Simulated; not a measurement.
# Be3N2 (P6_3/mmc): V_N (site 2), q = +2, part 2 of 2

Aim: the structure, spin and electronic states of V_N (site 2) in Be3N2 (P6_3/mmc) with charge +2. The model is a cell of 120 host atoms with 1 N taken out.

Plane-wave PAW DFT, PBEsol; relaxation and single points of a defect supercell at fixed charge in a uniform background.

So far: Set-up; Relaxation, PBEsol.

### Step 3. Levels and charges at this geometry

Level of this step: plane-wave PAW DFT, PBEsol; single point of a charged defect supercell on the structure relaxed with PBEsol.

Defect states can disperse in a cell of this size, so the energy is taken again at a 2×2×2 shifted mesh, on the relaxed structure. This run also reports how far each state near the gap is spread, and the spin density at the nuclei.

The sampling is now a 2×2×2 shifted mesh.

Input file qp2_M1.point/input.yaml:

```yaml
crystal:
  checkpoint: "../qp2_M1.relax.run"
  host: checkpoint
total_charge: 2
basis:
  ecutwfc: 420
  xc_grid: 2
hamiltonian:
  xc: pbesol
kpoints:
  mp_grid: { grid: [2, 2, 2], shift: [0.5, 0.5, 0.5] }
magnetization:
  spin_polarized: true
  initial_magnetization: 1
  spin_locking: { lock_magnetization: hard }
scf:
  occupations: { method: fermi_dirac, width: 0.01 }
  max_iter: 100
output:
  forces: true
  eigenvalues: true
  charged_corrections:
    epsilon: [4.54, 4.54, 5.47]
    static_epsilon: [11.71, 11.71, 32.82]
    defect_position: [0.5, 0.666667, 0.75]
  eigenstates: { localisation: true }
  populations: true
  efg: {}
checkpoint:
  read: "../qp2_M1.relax.run"
  write: "../qp2_M1.point.run"
  compress: false
  write_wavefunctions: false
  write_every: 100000
```

Launch:

```console
$ dft run input.yaml --threads 4 --pin off --max-ram 7536MiB --backend cpu --events-out ev --progress --plain --runs-dir out
```

Numbers of over 12 decimals in the logs are rounded to 6 here.

The program printed:

```text
[...]
crystal.checkpoint: the structure is that of <dir>, a `relax` run, at its step 8: its result, under pbesol at a charge of 2 e; 119 atoms read, 0 with a starting moment; crystal.structure_sha256 for this input is
[...]
Crystal: 119 atoms, lattice volume = 812.349 Å³
Basis set: ecut = 420 eV, 15933 PW (Γ), exchange–correlation on 144×144×144 points (8 copies of the dense FFT grid, shifted against one another)
Bands: 308, of which v1, the nominal top of the filled ones, is band 189 counted from 1 (188 counted from 0)
Symmetry: 1 space group operations
[...]
k-points: 4 of 8 (time reversal used)
[...]
Starting moments: Σ|m| = 1 μB on 119 of 119 sites; this step starts from the density that it was given
[...]
iter 1 solved again at ethr=1.19e-7 eV; its pass at ethr=3.10e-3 eV (dr2=4.48e-4 eV) is discarded
[...]
SCF iter   6: F=-24441.659406 eV  HF=-24441.659406 eV  |F-HF|=5.75e-10  |Δ(HF+E_count)|=   8.37e-9  Δρ=3.55e-7 (↑3.55e-7 ↓3.25e-7)  dr2=2.16e-9  dr2_m=3.57e-10  M=1.000 μB ∫|m|=1.028 μB  ethr=1.38e-11  ⟨swp⟩=3.0  Hψ=5011  notcnv=0
SCF 1 converged in 6 iterations: F = -24441.659406 eV  dr2 = 2.16e-9
[...]
SCF converged after 6 iterations
Stability checked in part: among states of this total moment the steps that led to this state did not find it unstable. No probe was made; neither looks for a lower state of another moment (fixed_total_moment; see scf.lower_state_search)
Magnetization: 1.0000 μB (189.0000 up, 188.0000 down)
Absolute magnetization: 1.0289 μB (∫|ρ↑−ρ↓|, with the PAW one-centre terms)
[...]
Per-site moments (μB) at R_I (Å): [(8.161168259875421e-5, 0.682681), (3.5200966136492804e-5, 0.686109), (-5.487989491394621e-6, 0.682726), [... 116 left out ...]
Free energy (F): -24441.659406 eV
[...]
Internal energy: -24441.659406 eV  (E = F + TS)
E sigma→0 (E₀):  -24441.659406 eV
Fermi energy:    8.695141 (↑ 9.814067, ↓ 8.412108) eV
[...]
--- Forces (eV/Å), atoms counted from 1 ---
  atom   1  Be    -0.00069779    -0.00891213    -0.00448691
  atom   2  Be     0.00078079    -0.00704070    -0.00127481
  [... 27 atoms left out ...]
  atom  30  N      0.00718728     0.00473830    -0.00972882
  [... 17 atoms left out ...]
  atom  48  Be     0.01079543    -0.00515252    -0.00271469
  [... 2 atoms left out ...]
  atom  51  N      0.00138043    -0.00448634     0.00699629
  [... 7 atoms left out ...]
  atom  59  N     -0.00856987     0.00146677    -0.00386268
  [... 34 atoms left out ...]
  atom  94  Be     0.00745592     0.00517932    -0.00180985
  [... 2 atoms left out ...]
  atom  97  Be    -0.00530102     0.01229684     0.00624688
  [... 8 atoms left out ...]
  atom 106  Be    -0.01274379    -0.00653587     0.00116099
  atom 107  Be     0.00143544     0.00058281     0.00551368
  [... 2 atoms left out ...]
  atom 110  N      0.00500784    -0.00664774    -0.01962652
  [... 1 atom left out ...]
  atom 112  N      0.00558976    -0.00880176     0.00315820
  [... 7 atoms left out ...]
  max |Σ_I F_I| component: 1.70e-5 eV/Å
--- PAW observables at the nuclei: V_zz in 10²¹ V/m², potentials from the cell's mean, atoms counted from 1 ---
  [... 58 lines on atoms farther from the defect left out ...]
  atom  30  N  V_zz =    +1.937574   η = 0.5708   by run symmetry: allowed
            electrostatic potential = -515.745900 V   contact ρ = 1401.461891 e/Å³   contact ρ_s (e/Å³): all electrons +0.009772, valence +0.028755
  [... 34 lines on atoms farther from the defect left out ...]
  atom  48  Be V_zz =    -1.053464   η = 0.7189   by run symmetry: allowed
[...]
atom  51  N  V_zz =    +0.606043   η = 0.4367   by run symmetry: allowed
[...]
atom  59  N  V_zz =    +1.921514   η = 0.5614   by run symmetry: allowed
[...]
atom  94  Be V_zz =    +0.732286   η = 0.1811   by run symmetry: allowed
[...]
atom  97  Be V_zz =    +0.631199   η = 0.2415   by run symmetry: allowed
[...]
atom 106  Be V_zz =    -1.048086   η = 0.7375   by run symmetry: allowed
[...]
atom 107  Be V_zz =    -1.057090   η = 0.7058   by run symmetry: allowed
[...]
atom 110  N  V_zz =    +0.609567   η = 0.4003   by run symmetry: allowed
[...]
atom 112  N  V_zz =    +0.756012   η = 0.3576   by run symmetry: allowed
[...]
F Makov-Payne    = n/a  (the rows are of the electrons' constant alone; dft place-levels tells what screens the charge)
[...]
--- Band table (eV; the first three rows and the last of 8) ---
[...]
[... further k-points left out ...]
--- Löwdin populations: 119 sites ---
  site symbol       q [e]    m [muB]
     0     Be      0.5184     0.0000
     1     Be      0.5172     0.0000
  [... 27 atoms left out ...]
    29      N      6.8601     0.0170
  [... 17 atoms left out ...]
    47     Be      0.5950     0.0800
  [... 2 atoms left out ...]
    50      N      6.7610     0.0360
  [... 7 atoms left out ...]
    58      N      6.8604     0.0164
  [... 34 atoms left out ...]
    93     Be      0.5932     0.0780
  [... 2 atoms left out ...]
    96     Be      0.6100     0.0848
  [... 8 atoms left out ...]
   105     Be      0.5934     0.0791
   106     Be      0.5961     0.0808
  [... 2 atoms left out ...]
   109      N      6.7609     0.0361
  [... 1 atom left out ...]
   111      N      6.7601     0.0313
  [... 7 atoms left out ...]
  spilling = 0.049745 (of n_electrons = 377.000000)
```

It took 3.9 min on 4 threads of Arm Neoverse V2, shared host; peak memory 5.1 GiB.

Under PBEsol at a 2×2×2 shifted mesh the largest force component on this structure is 0.02 eV/Å.

From eigenstates.tsv, first k-point; energies on the run's zero. The participation number counts the atoms that a state is spread over, of 119; bands count from 0.

| spin | band | energy (eV) | occupation | participation | largest share on | share |
| --- | --- | --- | --- | --- | --- | --- |
| down | 182 | 7.051 | 1.00 | 57.1 | N117 | 0.04 |
| down | 183 | 7.183 | 1.00 | 52.1 | N28 | 0.05 |
| down | 184 | 7.241 | 1.00 | 43.6 | N26 | 0.06 |
| down | 185 | 7.289 | 1.00 | 58.1 | N115 | 0.05 |
| down | 186 | 7.312 | 1.00 | 50.8 | N117 | 0.05 |
| down | 187 | 7.570 | 1.00 | 49.2 | N26 | 0.04 |
| down | 188 | 9.143 | 0.00 | 13.5 | Be97 | 0.12 |
| down | 189 | 11.824 | 0.00 | 35.6 | Be94 | 0.11 |
| down | 190 | 12.204 | 0.00 | 108.2 | Be91 | 0.01 |
| down | 191 | 12.268 | 0.00 | 90.7 | Be78 | 0.02 |
| down | 192 | 12.470 | 0.00 | 72.5 | Be94 | 0.05 |
| up | 183 | 7.174 | 1.00 | 52.2 | N28 | 0.05 |
| up | 184 | 7.234 | 1.00 | 43.2 | N26 | 0.06 |
| up | 185 | 7.281 | 1.00 | 58.9 | N115 | 0.04 |
| up | 186 | 7.306 | 1.00 | 49.9 | N117 | 0.05 |
| up | 187 | 7.565 | 1.00 | 48.4 | N26 | 0.04 |
| up | 188 | 8.263 | 1.00 | 17.1 | Be97 | 0.10 |
| up | 189 | 11.522 | 0.00 | 17.1 | Be94 | 0.17 |
| up | 190 | 12.182 | 0.00 | 107.4 | Be48 | 0.02 |
| up | 191 | 12.250 | 0.00 | 95.4 | Be33 | 0.02 |
| up | 192 | 12.355 | 0.00 | 79.5 | Be94 | 0.04 |
| up | 193 | 12.698 | 0.00 | 62.6 | Be106 | 0.06 |

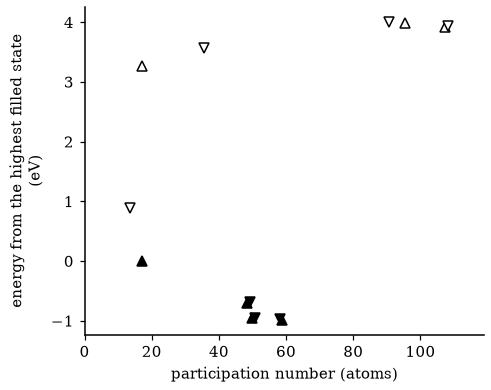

States next to the filling edge at the first k-point: energy against spread. Filled marks are occupied, open marks empty; triangles up and down are the spins.

Under PBEsol at the first k-point of a 2×2×2 shifted mesh, the highest filled state is spin up, spread over 17 of 119 atoms, and the lowest empty one, 0.88 eV above it, is spin down, spread over 13 of 119 atoms.

Löwdin populations of the atoms near the centre, and their excess over far atoms of the same element, which can also hold differences between inequivalent host sites (the log counts sites from 0):

| atom | distance from the centre (Å) | electrons | excess |
| --- | --- | --- | --- |
| Be106 | 1.81 | 0.593 | 0.075 |
| Be48 | 1.81 | 0.595 | 0.077 |
| Be107 | 1.82 | 0.596 | 0.078 |
| Be97 | 1.87 | 0.610 | 0.092 |
| Be94 | 1.91 | 0.593 | 0.075 |
| N112 | 2.76 | 6.760 | -0.064 |
| N51 | 2.77 | 6.761 | -0.063 |
| N110 | 2.78 | 6.761 | -0.063 |

The atoms' spheres hold 0.30 of the 1 μB, none over 0.03 μB.

Contact couplings A = (2/3) μ0 ge μB gN μN ρs / (2S h), for each element's most abundant magnetic isotope:

| atom | isotope | distance from the centre (Å) | contact spin density (e/Å³) | A (MHz) |
| --- | --- | --- | --- | --- |
| Be97 | 9Be | 1.87 | 0.0758 | -7.1 |
| Be94 | 9Be | 1.91 | 0.0654 | -6.1 |
| Be107 | 9Be | 1.82 | 0.0616 | -5.7 |
| Be48 | 9Be | 1.81 | 0.0596 | -5.5 |
| Be106 | 9Be | 1.81 | 0.0550 | -5.1 |
| N112 | 14N | 2.76 | 0.0544 | 2.6 |
| N51 | 14N | 2.77 | 0.0536 | 2.6 |
| N110 | 14N | 2.78 | 0.0535 | 2.6 |
| Be76 | 9Be | 3.29 | 0.0256 | -2.4 |
| Be108 | 9Be | 3.29 | 0.0234 | -2.2 |

From the caveats of place-levels on the PBEsol run of this state at a 2×2×2 shifted mesh, each cut to its opening words:

- charge +2 (1 μB): it parts from the run at its places by a charge that spreads by about 1.8 Å along one vector (1.5 Å or more is wide), by its potential at epsilon [4.54, 4.54, [...]
- charge +2 (1 μB): its displacements don't fall off away from the defect: farther atoms stand 0.055 Å off the host's places

### Step 4. Outcome

* charge: +2
* total moment: 1.00 μB, locked in the input
* energy gained in the first finished relaxation of this state as set up: 4.02 eV, from the randomly displaced start
* largest displacement from the ideal sites: 0.40 Å
* atoms nearest to the centre: Be 1.81, Be 1.81, Be 1.82, Be 1.87, Be 1.91, N 2.76, N 2.77, N 2.78, N 2.82, N 2.82, N 2.82 Å
* correction by place-levels, image charge and alignment (PBEsol): 0.28 eV
* highest filled state at the first k-point: spin up, spread over 17 of 119 atoms
* lowest empty state at the first k-point: 0.88 eV above it, spin down, spread over 13 of 119 atoms
* largest contact hyperfine coupling: -7.1 MHz (9Be, Be97)

What this shows: At charge +2 the cell relaxes by 4.02 eV from its start (a figure that depends in part on that start) in its first finished relaxation; after the last one (PBEsol) atoms stand up to 0.40 Å from the ideal sites; at the first k-point the highest filled state is spread over 17 of 119 atoms and the lowest empty one lies 0.88 eV above it. place-levels (PBEsol) holds charge +2 at 1 μB, and puts (+3/+2) at 0.06 eV and (+2/+1) at 0.22 eV above the valence top, with a gap of 3.25 eV. The energy fell by 4.023 eV from the randomly displaced start; against the sites as typed, Be48 ends farthest off, by 0.40 Å, once the mean shift is taken out. Against a neutral run at the same places, place-levels reads the difference in charge as wide (1.84 Å where it is widest against the cell, wide from 1.47 Å); the carrier so read can be that of either run. Limits: PBEsol makes the gap too small and tends to spread out bound carriers.

[Logs are printed without paths, hosts, clocks, repeated set-up lines and the standing remarks that a program may print on its own settings, such as how far it seeks lower states.]

[Hosts, paths, dates, database ids (printed as entryN), source tags and the programs' standing remarks are cut or masked in the printed files.]

[A defect's name tells the site on which it was built; relaxed atoms can leave that site.]

[For some hosts the program warned that the k-mesh of the response run may be too coarse for force constants and the static dielectric constant; such warnings are not shown here.]
